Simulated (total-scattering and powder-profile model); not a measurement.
# How small crystallites broaden the lines of HgSeO₃

HgSeO₃ (space group Pnma, No. 62), with a = 6.110 Å, b = 8.205 Å and c = 5.868 Å. The lines were simulated for Co Kα₁ and Kα₂ radiation with everything equal but the crystallites: large ones, ones of 100 nm and 8 nm, and ones with a microstrain of 0.4 %. The left panel shows the shape that the simulation gives one line, without its neighbours; the right one shows the widths of all lines. All widths are those of the Kα₁ line alone; the Kα₂ line beside it widens the peak that is measured.

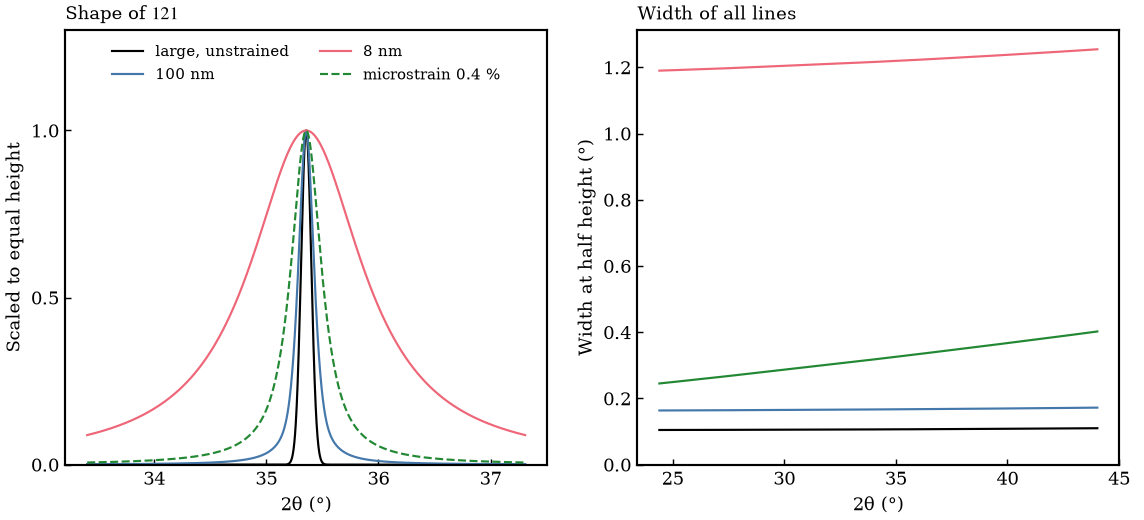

(121) at 35.4° is 0.107° wide for large, unstrained crystallites, which is the instrument's share, and 1.221° for crystallites of 8 nm. Scherrer's formula D = 0.9λ/(β cos θ), with the difference of 1.114° as β, gives 8.7 nm against the 8 nm put in; the two widths don't simply add, since the instrument's part is Gaussian and that of the size Lorentzian. Microstrain, a spread of the lattice constants, broadens lines by 4ε tan θ and so acts most at high angles (0.245° to 0.402° wide over this range at 0.4 %), while the size broadens them by 1/cos θ, nearly evenly at low angles. That difference tells the two apart.
